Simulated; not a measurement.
# Thermal expansion of MoSe₂

MoSe₂, hexagonal, space group P6₃/mmc (No. 194); a = 3.248 Å and c = 12.742 Å. Computed with LDA phonons from the program in the quasi-harmonic approximation.

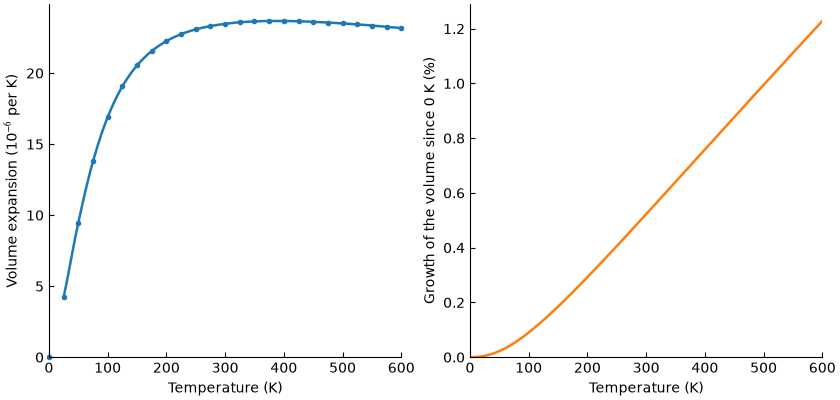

At 300 K the volume grows by 23.5 × 10⁻⁶ per kelvin. From 0 to 600 K the volume grows by 1.23 % in all. These are quasi-harmonic values: phonons at several volumes, no other anharmonic effects.

Run time: 13 s on 1 × NVIDIA GB200 with 18 threads of Arm Neoverse V2, shared host (DFPT phonons, LDA, MoSe2, 6 atoms, k-mesh 9×9×2, cutoff 420 eV, q-mesh 3×3×1).
